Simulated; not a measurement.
Geometry relaxation of Mg$_{3}$CO$_{3}$ (part 1 of 3)

The run: geometry relaxation of Mg$_{3}$CO$_{3}$ (slab, 7 atoms in the cell). Method and program: DFT PBE, scalar-relativistic, plane waves, PAW, PAW set soft_1, spin-polarised.

The structure derives from an entry of the Crystallography Open Database. The input holds or restrains some coordinates. Forces given for the steps count only the free coordinates.

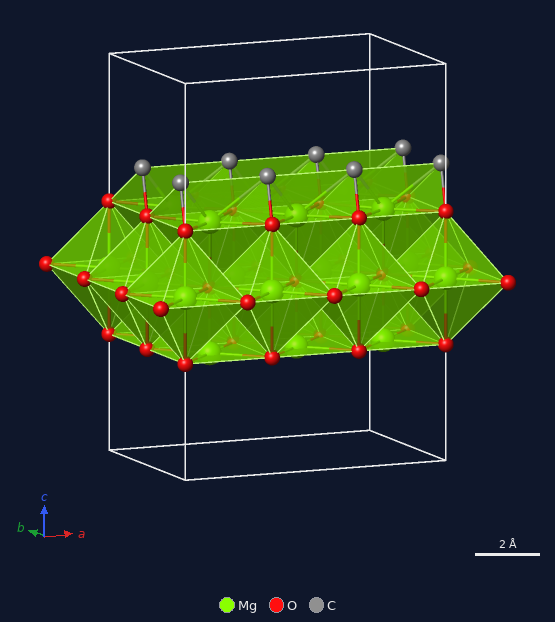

The starting structure (polyhedral view of the 3 × 2 repeat of the cell, with the vacuum cut short, seen slightly off an axis; polyhedra are completed across the faces of the cell). An atom can appear more than once, as a periodic image.

## The input
```yaml
crystal:
  lattice:
    - [3.0085896345, 0.0, 0.0]
    - [0.0, 3.0085896345, 0.0]
    - [0.0, 0.0, 19.7799623088]
  atoms:
    - { symbol: Mg, position: [0.5, 0.5, 0.2022248545] }
    - { symbol: O, position: [0.0, 0.0, 0.2022248545] }
    - { symbol: Mg, position: [0.0, 0.0, 0.3100331116] }
    - { symbol: O, position: [0.5, 0.5, 0.3095409234] }
    - { symbol: Mg, position: [0.5, 0.5, 0.4161289119] }
    - { symbol: O, position: [0.0, 0.0, 0.4186035433] }
    - { symbol: C, position: [0.0, 0.125, 0.4945746736], spin: 2.0 }
basis:
  ecutwfc: 420
kpoints:
  mp_grid: { grid: [9, 9, 1] }
hamiltonian:
  xc: pbe
  pseudopotentials: { kind: paw, paw: { folder: soft_1 } }
scf:
  occupations: { method: gaussian, width: 0.05 }
output:
  forces: true
  eigenvalues: true
  populations: true
magnetization:
  spin_polarized: true
relax:
  adjacent_minimum: "off"
  f_tol: 0.025
  max_steps: 16
  constraints: [{ sites: [0, 1, 2, 3, 4, 5] }, { sites: [6], fix: xy }]
efield:
  axis: 3
  dipole_correction: true
  ramp_width: 0.04
```

Machine: 2 threads of Intel Xeon @ 2.50GHz (Skylake/Cascade Lake), 32 GiB of memory available, shared host.

Launch command:
```bash
dft run input.yaml --threads 2 --pin off --max-ram 6144MiB --backend cpu --events-out ev --progress --plain --runs-dir out
```

## Log
```
Engine: dft, x86_64-unknown-linux-gnu
Pseudopotentials: kind: paw
Pseudopotential: Mg, paw, valence charge 10, recommended cutoff 420 eV (normal), [file]
Pseudopotential: O, paw, valence charge 6, recommended cutoff 420 eV (normal), [file]
Pseudopotential: C, paw, valence charge 4, recommended cutoff 420 eV (normal), [file]
Functional definition: PBE
  parameter kappa = 0.804
  parameter beta = 0.06672455060314922
  exchange = pbe_x(kappa = kappa, mu = beta*pi^2/3)
  correlation = pbe_c(beta = beta)
Crystal: 7 atoms, lattice volume = 179.041 Å³
Basis set: ecut = 420 eV, 3443 PW (Γ), exchange–correlation on 48×48×270 points (8 copies of the dense FFT grid, shifted against one another)
Bands: 34, of which v1, the nominal top of the filled ones, is band 26 counted from 1 (25 counted from 0)
Symmetry: 2 space group operations
k-points: 25 of 81 (time reversal used)
Non-local potential: Mg, projectors of the file, l = 0: 3, l = 1: 2, l = 2: 1
Non-local potential: O, projectors of the file, l = 0: 2, l = 1: 2, l = 2: 1
Non-local potential: C, projectors of the file, l = 0: 2, l = 1: 2, l = 2: 1
PAW form: soft (Blöchl's): semilocal exchange-correlation on the pseudo side does not see the compensation charge
PAW one-centre angular grid: Mg, 110 points (default); XC on 64 Gauss nodes
PAW one-centre angular grid: O, 110 points (default); XC on 64 Gauss nodes
PAW one-centre angular grid: C, 110 points (default); XC on 64 Gauss nodes
Initial density: superposition of atomic densities (neutral atoms: chi_scale 0, normalization atom)
Starting moments: Σ|m| = 2 μB on 1 of 7 sites
Initial wavefunctions: pseudopotential atomic-orbital guess
Functional: x = pbe(κ = 0.804, μ = 0.2195149727645171), c = pbe(β = 0.06672455060314922)
SCF iter   1: F=—  HF=-7730.697252 eV  |F-HF|=—  |Δ(HF+E_count)|=         —  Δρ=4.77e-2 (↑4.77e-2 ↓4.76e-2)  dr2=1.69e1  dr2_m=2.14e-1  M=1.325 μB ∫|m|=1.380 μB  β_m=0.30  ethr=3.10e-3  p=-0.000 e·Å  D=-9.77e-6 V/Å  ΔV_dip=0.00 eV  dr2_dipole=3.81e-1  V_vac-E_F(+/−)=6.48/6.48 eV  ⟨swp⟩=10.0  Hψ=9114  notcnv=0  defer=4
efield: sawtooth ramp at fractional position 0.8284 (placed from the atoms, in the widest stretch of the axis that holds none; the zero of the levels goes with the place), width 0.0400; the density the first Hamiltonian is built on has a dipole p = -0.000 e·Å; the dipole correction subtracts the counter field D = -9.77e-6 V/Å, which shifts the + side's vacuum level by +0.00 eV against the − side's; the planar-averaged density in the ramp window peaks in size at 1.1e-5 e/Å³
preconditioner: auto → Resta (q_TF=auto, 2.220 Å⁻¹)  ε∞=2.2  [insulator: Δε(μ)=0.082 eV  Ē_g=12.099 eV  σ=0.050 eV  W_gap=0.63  n_scr=32 (ndim 8)  ℏωp=13.0 eV  f_vac=0.541  D(μ)=1.50/eV (n_scr^D=6)  ε∞_Penn≈2.2  vacuum switching on, ρ_ref=1.1e-2 e/Å³]
spin=Collinear: Resta preconditioning applied to the charge; magnetization (m = ρ↑ − ρ↓) channel mixes plain (no charge-response kernel on spin).
SCF iter   2: F=—  HF=-7726.578882 eV  |F-HF|=—  |Δ(HF+E_count)|=    4.12e0  Δρ=1.94e-2 (↑1.88e-2 ↓1.94e-2)  dr2=2.53e0  dr2_m=1.82e-1  M=1.117 μB ∫|m|=1.167 μB  β_m=0.30  ethr=3.10e-3  p=-0.141 e·Å  D=-1.43e-1 V/Å  ΔV_dip=2.82 eV  dr2_dipole=4.43e-2  V_vac-E_F(+/−)=6.36/3.54 eV  ⟨swp⟩=3.0  Hψ=3399  notcnv=0  defer=162  κ⁻¹=1.0e0(r=1)
preconditioner: auto → LDOS  [metal: Δε(μ)=0.030 eV  Ē_g=11.040 eV  σ=0.050 eV  W_gap=0.31  n_scr=32 (ndim 8)  ℏωp=13.0 eV  f_vac=0.546  D(μ)=1.78/eV (n_scr^D=8)]
spin=Collinear: LDOS preconditioning applied to the charge; magnetization (m = ρ↑ − ρ↓) channel mixes plain (no charge-response kernel on spin).
SCF iter   3: F=—  HF=-7726.115345 eV  |F-HF|=—  |Δ(HF+E_count)|=   4.64e-1  Δρ=1.30e-2 (↑1.30e-2 ↓1.25e-2)  dr2=6.51e-1  dr2_m=1.26e-1  M=1.015 μB ∫|m|=1.057 μB  β_m=0.30  ethr=3.10e-3  p=-0.208 e·Å  D=-2.10e-1 V/Å  ΔV_dip=4.15 eV  dr2_dipole=1.19e-1  V_vac-E_F(+/−)=6.45/2.30 eV  ⟨swp⟩=3.8  Hψ=2990  notcnv=0  defer=155  κ⁻¹=3.8e-2(r=2)
SCF iter   4: F=—  HF=-7726.138947 eV  |F-HF|=—  |Δ(HF+E_count)|=   2.36e-2  Δρ=9.88e-3 (↑9.88e-3 ↓9.65e-3)  dr2=3.32e-1  dr2_m=8.03e-2  M=0.965 μB ∫|m|=1.002 μB  β_m=0.30  ethr=1.25e-3  p=-0.202 e·Å  D=-2.04e-1 V/Å  ΔV_dip=4.04 eV  dr2_dipole=3.44e-2  V_vac-E_F(+/−)=6.40/2.36 eV  ⟨swp⟩=2.3  Hψ=2310  notcnv=0  defer=159  κ⁻¹=7.4e-3(r=3)
SCF iter   5: F=—  HF=-7726.137158 eV  |F-HF|=—  |Δ(HF+E_count)|=   1.79e-3  Δρ=6.06e-3 (↑6.06e-3 ↓5.66e-3)  dr2=8.55e-3  dr2_m=5.40e-2  M=0.906 μB ∫|m|=0.943 μB  β_m=0.30  ethr=6.38e-4  p=-0.203 e·Å  D=-2.05e-1 V/Å  ΔV_dip=4.06 eV  dr2_dipole=5.86e-5  V_vac-E_F(+/−)=6.29/2.23 eV  ⟨swp⟩=3.6  Hψ=2558  notcnv=0  defer=160  κ⁻¹=2.8e-4(r=4)
SCF iter   6: F=—  HF=-7726.168547 eV  |F-HF|=—  |Δ(HF+E_count)|=   3.14e-2  Δρ=5.26e-3 (↑5.26e-3 ↓5.10e-3)  dr2=1.35e-2  dr2_m=4.28e-2  M=0.832 μB ∫|m|=0.859 μB  β_m=0.30  ethr=1.64e-5  p=-0.203 e·Å  D=-2.05e-1 V/Å  ΔV_dip=4.06 eV  dr2_dipole=7.70e-3  V_vac-E_F(+/−)=6.26/2.19 eV  ⟨swp⟩=2.5  Hψ=2938  notcnv=0  defer=155  κ⁻¹=6.3e-5(r=5)
SCF iter   7: F=—  HF=-7726.191905 eV  |F-HF|=—  |Δ(HF+E_count)|=   2.34e-2  Δρ=4.68e-3 (↑4.53e-3 ↓4.68e-3)  dr2=1.95e-2  dr2_m=3.43e-2  M=0.771 μB ∫|m|=0.792 μB  β_m=0.30  ethr=1.64e-5  p=-0.205 e·Å  D=-2.08e-1 V/Å  ΔV_dip=4.10 eV  dr2_dipole=1.40e-2  V_vac-E_F(+/−)=6.28/2.18 eV  ⟨swp⟩=2.1  Hψ=2309  notcnv=0  defer=155  κ⁻¹=1.2e-5(r=6)
SCF iter   8: F=—  HF=-7726.211565 eV  |F-HF|=—  |Δ(HF+E_count)|=   1.97e-2  Δρ=5.01e-3 (↑5.01e-3 ↓4.51e-3)  dr2=6.15e-3  dr2_m=3.69e-2  M=0.649 μB ∫|m|=0.681 μB  β_m=0.30  ethr=1.64e-5  p=-0.214 e·Å  D=-2.17e-1 V/Å  ΔV_dip=4.29 eV  dr2_dipole=2.99e-3  V_vac-E_F(+/−)=6.31/2.02 eV  ⟨swp⟩=2.8  Hψ=2304  notcnv=0  defer=155  κ⁻¹=7.2e-6(r=7)
SCF iter   9: F=—  HF=-7726.229236 eV  |F-HF|=—  |Δ(HF+E_count)|=   1.77e-2  Δρ=4.41e-3 (↑4.41e-3 ↓3.62e-3)  dr2=1.33e-2  dr2_m=2.62e-2  M=0.607 μB ∫|m|=0.643 μB  β_m=0.30  ethr=1.18e-5  p=-0.214 e·Å  D=-2.16e-1 V/Å  ΔV_dip=4.27 eV  dr2_dipole=7.90e-3  V_vac-E_F(+/−)=6.28/2.01 eV  ⟨swp⟩=2.0  Hψ=2252  notcnv=0  defer=155  κ⁻¹=3.9e-6(r=8)
SCF iter  10: F=—  HF=-7726.241817 eV  |F-HF|=—  |Δ(HF+E_count)|=   1.26e-2  Δρ=4.29e-3 (↑4.29e-3 ↓3.31e-3)  dr2=2.01e-2  dr2_m=2.31e-2  M=0.545 μB ∫|m|=0.582 μB  β_m=0.96  ethr=1.18e-5  p=-0.214 e·Å  D=-2.16e-1 V/Å  ΔV_dip=4.27 eV  dr2_dipole=1.19e-2  V_vac-E_F(+/−)=6.27/2.00 eV  ⟨swp⟩=2.0  Hψ=1968  notcnv=0  defer=155
Mixer restart at iter 10: flushing history
spin-set hold released at iteration 10 (site moments contracting): the magnetisation degrees of freedom join the quasi-Newton model from the next iteration; the mixer history was flushed
SCF iter  11: F=—  HF=-7726.276167 eV  |F-HF|=—  |Δ(HF+E_count)|=   3.43e-2  Δρ=4.21e-3 (↑4.21e-3 ↓3.03e-3)  dr2=1.35e-2  dr2_m=2.11e-2  M=0.336 μB ∫|m|=0.355 μB  β_m=0.65  ethr=1.18e-5  p=-0.213 e·Å  D=-2.15e-1 V/Å  ΔV_dip=4.26 eV  dr2_dipole=6.46e-3  V_vac-E_F(+/−)=6.28/2.03 eV  ⟨swp⟩=2.9  Hψ=2719  notcnv=0  defer=153
density mixer auto → msr1: a metal under ldos (density of states about μ 0.60 of a free-electron gas's, 32 screened modes)
SCF iter  12: F=—  HF=-7726.306488 eV  |F-HF|=—  |Δ(HF+E_count)|=   3.03e-2  Δρ=8.74e-4 (↑8.74e-4 ↓6.89e-4)  dr2=6.62e-4  dr2_m=8.89e-4  M=0.246 μB ∫|m|=0.250 μB  β_m=0.68  ethr=1.18e-5  p=-0.213 e·Å  D=-2.15e-1 V/Å  ΔV_dip=4.26 eV  dr2_dipole=1.25e-4  V_vac-E_F(+/−)=6.31/2.06 eV  ⟨swp⟩=3.0  Hψ=3190  notcnv=0  defer=153
SCF iter  13: F=—  HF=-7726.307151 eV  |F-HF|=—  |Δ(HF+E_count)|=   6.63e-4  Δρ=9.38e-4 (↑9.38e-4 ↓7.30e-4)  dr2=3.59e-4  dr2_m=1.09e-3  M=0.265 μB ∫|m|=0.269 μB  β_m=0.79  ethr=1.27e-6  p=-0.213 e·Å  D=-2.15e-1 V/Å  ΔV_dip=4.26 eV  dr2_dipole=3.38e-5  V_vac-E_F(+/−)=6.32/2.05 eV  ⟨swp⟩=2.9  Hψ=2878  notcnv=0  defer=155
SCF iter  14: F=—  HF=-7726.308695 eV  |F-HF|=—  |Δ(HF+E_count)|=   1.54e-3  Δρ=4.79e-4 (↑4.44e-4 ↓4.79e-4)  dr2=3.57e-4  dr2_m=3.44e-4  M=0.258 μB ∫|m|=0.262 μB  β_m=0.89  ethr=6.90e-7  p=-0.214 e·Å  D=-2.16e-1 V/Å  ΔV_dip=4.27 eV  dr2_dipole=2.34e-4  V_vac-E_F(+/−)=6.34/2.06 eV  ⟨swp⟩=2.9  Hψ=2571  notcnv=0  defer=155
SCF iter  15: F=—  HF=-7726.309085 eV  |F-HF|=—  |Δ(HF+E_count)|=   3.89e-4  Δρ=2.33e-4 (↑2.25e-4 ↓2.33e-4)  dr2=8.33e-5  dr2_m=7.99e-5  M=0.255 μB ∫|m|=0.258 μB  β_m=0.95  ethr=6.87e-7  p=-0.214 e·Å  D=-2.17e-1 V/Å  ΔV_dip=4.28 eV  dr2_dipole=3.70e-5  V_vac-E_F(+/−)=6.34/2.06 eV  ⟨swp⟩=2.1  Hψ=2088  notcnv=0  defer=155
SCF iter  16: F=—  HF=-7726.309162 eV  |F-HF|=—  |Δ(HF+E_count)|=   7.76e-5  Δρ=1.50e-4 (↑9.33e-5 ↓1.50e-4)  dr2=1.90e-4  dr2_m=2.29e-5  M=0.250 μB ∫|m|=0.253 μB  β_m=0.93  ethr=1.60e-7  p=-0.214 e·Å  D=-2.16e-1 V/Å  ΔV_dip=4.28 eV  dr2_dipole=1.34e-4  V_vac-E_F(+/−)=6.34/2.06 eV  ⟨swp⟩=3.0  Hψ=2751  notcnv=0  defer=155
SCF iter  17: F=—  HF=-7726.309181 eV  |F-HF|=—  |Δ(HF+E_count)|=   1.85e-5  Δρ=9.78e-5 (↑6.22e-5 ↓9.78e-5)  dr2=6.84e-5  dr2_m=9.82e-6  M=0.252 μB ∫|m|=0.255 μB  β_m=0.75  ethr=1.60e-7  p=-0.214 e·Å  D=-2.16e-1 V/Å  ΔV_dip=4.28 eV  dr2_dipole=4.81e-5  V_vac-E_F(+/−)=6.34/2.06 eV  ⟨swp⟩=1.5  Hψ=1577  notcnv=0  defer=155
SCF iter  18: F=—  HF=-7726.309191 eV  |F-HF|=—  |Δ(HF+E_count)|=   1.02e-5  Δρ=4.70e-5 (↑3.31e-5 ↓4.70e-5)  dr2=9.92e-6  dr2_m=2.56e-6  M=0.253 μB ∫|m|=0.256 μB  β_m=0.87  ethr=3.00e-8  p=-0.214 e·Å  D=-2.16e-1 V/Å  ΔV_dip=4.28 eV  dr2_dipole=7.51e-6  V_vac-E_F(+/−)=6.34/2.06 eV  ⟨swp⟩=15.1  Hψ=10092  notcnv=0
SCF iter  19: F=—  HF=-7726.309194 eV  |F-HF|=—  |Δ(HF+E_count)|=   3.56e-6  Δρ=4.49e-6 (↑4.49e-6 ↓4.16e-6)  dr2=7.35e-8  dr2_m=2.13e-8  M=0.255 μB ∫|m|=0.257 μB  β_m=0.84  ethr=1.91e-8  p=-0.214 e·Å  D=-2.16e-1 V/Å  ΔV_dip=4.28 eV  dr2_dipole=1.30e-9  V_vac-E_F(+/−)=6.34/2.06 eV  ⟨swp⟩=6.3  Hψ=5855  notcnv=0
SCF iter  20: F=-7726.309195 eV  HF=-7726.309195 eV  |F-HF|=2.40e-8  |Δ(HF+E_count)|=   6.93e-8  Δρ=2.47e-6 (↑1.49e-6 ↓2.47e-6)  dr2=4.93e-8  dr2_m=4.28e-9  M=0.255 μB ∫|m|=0.258 μB  ethr=1.41e-10  p=-0.214 e·Å  D=-2.16e-1 V/Å  ΔV_dip=4.28 eV  dr2_dipole=7.98e-9  V_vac-E_F(+/−)=6.34/2.06 eV  ⟨swp⟩=4.2  Hψ=3869  notcnv=0
WARN: efield: at this solve's end the planar-averaged density reaches 3.53e-5 e/Å³ inside the ramp window [0.7778, 0.9190] (bound 1e-5 e/Å³), and -1.07e-5 e/Å³ on another of its planes; the window's nearer edge stands 5.60 Å from this solve's nearest atom along the axis. Its work functions, free energy, forces, stress, dipole, levels and responses can be off, and this figure does not tell by how much. A short vacuum, a low `basis.ecutwfc` or `basis.ecutrho_ratio` and negative occupations (`scf.occupations.method`) can put density there. See the manual's quickstart, § The vacuum guard
SCF 1 converged in 20 iterations: F = -7726.309195 eV  dr2 = 4.93e-8
  greatest PAW one-centre occupation: 1.000 electrons in one spin orbital (limit 2), on the Mg atom at site 2 (counted from 0), in its partial waves of l = 0
relax step   1: F+E_penalty+E_count = -7726.30919451 eV  Δ(F+E_penalty+E_count) = +0.000e0 eV  max|allowed force component| = 2.101e-1 eV/Å  Δτ_max = 0.0000 Å  (20 SCF iters, dr2 threshold 1.56e-5 eV, accepted)
Initial density: handed on by an earlier stage of this run
Starting moments: Σ|m| = 2 μB on 1 of 7 sites; this step starts from the density that it was given
Initial wavefunctions: those handed on with the density
iter 1 solved again at ethr=1.32e-6 eV; its pass at ethr=3.10e-3 eV (dr2=6.84e-4 eV) is discarded
SCF iter   1: F=—  HF=-7726.310202 eV  |F-HF|=—  |Δ(HF+E_count)|=         —  Δρ=2.80e-4 (↑2.80e-4 ↓2.22e-4)  dr2=6.86e-4  dr2_m=3.85e-5  M=0.253 μB ∫|m|=0.256 μB  β_m=1.20  ethr=1.32e-6  p=-0.214 e·Å  D=-2.16e-1 V/Å  ΔV_dip=4.28 eV  dr2_dipole=1.84e-4  V_vac-E_F(+/−)=6.34/2.06 eV  ⟨swp⟩=2.0  Hψ=4709  notcnv=0  defer=59
efield: sawtooth ramp at fractional position 0.8284 (handed on by an earlier solve), width 0.0400; the density the first Hamiltonian is built on has a dipole p = -0.214 e·Å; the dipole correction subtracts the counter field D = -2.16e-1 V/Å, which shifts the + side's vacuum level by +4.28 eV against the − side's; the planar-averaged density in the ramp window peaks in size at 3.5e-5 e/Å³
preconditioner: auto → LDOS  [metal: Δε(μ)=0.024 eV  Ē_g=12.447 eV  σ=0.050 eV  W_gap=0.26  n_scr=32 (ndim 8)  ℏωp=14.2 eV  f_vac=0.561  D(μ)=1.44/eV (n_scr^D=6)]
spin=Collinear: LDOS preconditioning applied to the charge; magnetization (m = ρ↑ − ρ↓) channel mixes plain (no charge-response kernel on spin).
SCF iter   2: F=—  HF=-7726.310211 eV  |F-HF|=—  |Δ(HF+E_count)|=   8.40e-6  Δρ=1.42e-4 (↑1.26e-4 ↓1.42e-4)  dr2=3.33e-4  dr2_m=1.14e-6  M=0.253 μB ∫|m|=0.256 μB  β_m=0.38  ethr=1.32e-6  p=-0.214 e·Å  D=-2.16e-1 V/Å  ΔV_dip=4.27 eV  dr2_dipole=1.12e-4  V_vac-E_F(+/−)=6.33/2.06 eV  ⟨swp⟩=2.0  Hψ=1985  notcnv=0  defer=59
density mixer auto → msr1: a metal under ldos (density of states about μ 0.59 of a free-electron gas's, 32 screened modes)
SCF iter   3: F=—  HF=-7726.310143 eV  |F-HF|=—  |Δ(HF+E_count)|=   6.82e-5  Δρ=1.27e-4 (↑9.15e-5 ↓1.27e-4)  dr2=4.33e-5  dr2_m=1.59e-5  M=0.254 μB ∫|m|=0.257 μB  β_m=0.69  ethr=6.40e-7  p=-0.214 e·Å  D=-2.16e-1 V/Å  ΔV_dip=4.27 eV  dr2_dipole=1.51e-5  V_vac-E_F(+/−)=6.33/2.06 eV  ⟨swp⟩=2.0  Hψ=1924  notcnv=0  defer=59
SCF iter   4: F=—  HF=-7726.310172 eV  |F-HF|=—  |Δ(HF+E_count)|=   2.97e-5  Δρ=2.55e-5 (↑2.25e-5 ↓2.55e-5)  dr2=3.51e-6  dr2_m=3.85e-7  M=0.256 μB ∫|m|=0.259 μB  β_m=0.65  ethr=8.32e-8  p=-0.213 e·Å  D=-2.16e-1 V/Å  ΔV_dip=4.27 eV  dr2_dipole=1.53e-6  V_vac-E_F(+/−)=6.33/2.06 eV  ⟨swp⟩=3.0  Hψ=2620  notcnv=0  defer=59
iter 5 did not close the SCF: its close was put off for a magnetic moment that had not settled (scf_convergence_deferred on its scf_iter line)
SCF iter   5: F=-7726.310170 eV  HF=-7726.310172 eV  |F-HF|=2.76e-6  |Δ(HF+E_count)|=   2.33e-7  Δρ=9.01e-6 (↑9.01e-6 ↓8.65e-6)  dr2=2.01e-6  dr2_m=7.82e-8  M=0.256 μB ∫|m|=0.259 μB  β_m=0.77  ethr=5.30e-9  p=-0.214 e·Å  D=-2.16e-1 V/Å  ΔV_dip=4.27 eV  dr2_dipole=1.38e-6  V_vac-E_F(+/−)=6.33/2.06 eV  ⟨swp⟩=11.1  Hψ=7844  notcnv=0
iter 6 did not close the SCF: its close was put off for a magnetic moment that had not settled (scf_convergence_deferred on its scf_iter line)
SCF iter   6: F=-7726.310171 eV  HF=-7726.310172 eV  |F-HF|=1.13e-6  |Δ(HF+E_count)|=   5.94e-9  Δρ=4.57e-6 (↑4.57e-6 ↓2.89e-6)  dr2=7.96e-7  dr2_m=1.13e-8  M=0.256 μB ∫|m|=0.259 μB  β_m=0.76  ethr=3.87e-9  p=-0.214 e·Å  D=-2.16e-1 V/Å  ΔV_dip=4.27 eV  dr2_dipole=5.96e-7  V_vac-E_F(+/−)=6.33/2.06 eV  ⟨swp⟩=4.2  Hψ=5318  notcnv=0
SCF iter   7: F=-7726.310172 eV  HF=-7726.310172 eV  |F-HF|=1.88e-7  |Δ(HF+E_count)|=   1.10e-8  Δρ=2.01e-6 (↑2.01e-6 ↓1.99e-6)  dr2=1.38e-7  dr2_m=1.14e-9  M=0.256 μB ∫|m|=0.259 μB  ethr=1.53e-9  p=-0.214 e·Å  D=-2.16e-1 V/Å  ΔV_dip=4.27 eV  dr2_dipole=1.08e-7  V_vac-E_F(+/−)=6.33/2.06 eV  ⟨swp⟩=4.0  Hψ=5146  notcnv=0
WARN: efield: at this solve's end the planar-averaged density reaches 3.52e-5 e/Å³ inside the ramp window [0.7778, 0.9190] (bound 1e-5 e/Å³), and -1.07e-5 e/Å³ on another of its planes; the window's nearer edge stands 5.60 Å from this solve's nearest atom along the axis. Its work functions, free energy, forces, stress, dipole, levels and responses can be off, and this figure does not tell by how much. A short vacuum, a low `basis.ecutwfc` or `basis.ecutrho_ratio` and negative occupations (`scf.occupations.method`) can put density there. See the manual's quickstart, § The vacuum guard
SCF 2 converged in 7 iterations: F = -7726.310172 eV  dr2 = 1.38e-7
relax step   2: F+E_penalty+E_count = -7726.31017231 eV  Δ(F+E_penalty+E_count) = -9.778e-4 eV  max|allowed force component| = 1.692e-1 eV/Å  Δτ_max = 0.0052 Å  (7 SCF iters, dr2 threshold 2.76e-6 eV, accepted)
```

Cost: the PBE relaxation behind this (7 atoms in its input) took 71 s of wall time on 2 threads of Intel Xeon Platinum 8259CL (Skylake/Cascade Lake). The machine was shared, so the time is rough. The program was a development build.
